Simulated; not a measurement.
# Infrared lines of SnO₂

Cassiterite (SnO₂) in the tetragonal space group P4₂/mnm; a = 4.724 Å and c = 3.195 Å. The modes were computed with LDA by linear response (a plane-wave cutoff of 1143 eV and 6 × 6 × 8 k-points). Each line is drawn with a width of 6 cm⁻¹, chosen for the plot; the lines are those of transverse modes, and the longitudinal ones of polar modes lie higher.

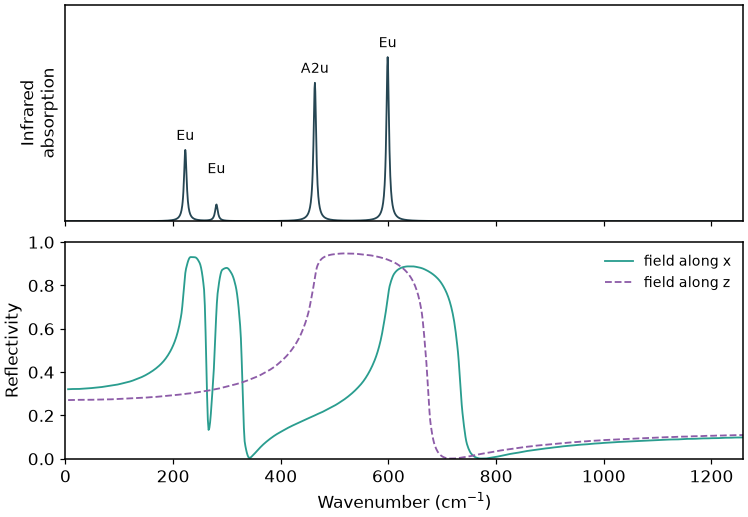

The primitive cell has six atoms, so there are 15 optical modes at the zone centre; they fall on 11 frequencies. The strongest infrared line is the Eu one at 598.5 cm⁻¹. With the field along x more than 80 % of the light is reflected from about 220 to 255 cm⁻¹, from about 285 to 315 cm⁻¹ and from about 605 to 700 cm⁻¹: reststrahlen bands. The reflectivity treats each mode as an oscillator whose damping is assumed to be 2 % of its frequency.

Run time: 2.1 min on 8 threads of Arm Neoverse V2, shared host (DFPT phonons, LDA, SnO2, 6 atoms, k-mesh 6×6×8, cutoff 1142.9 eV).
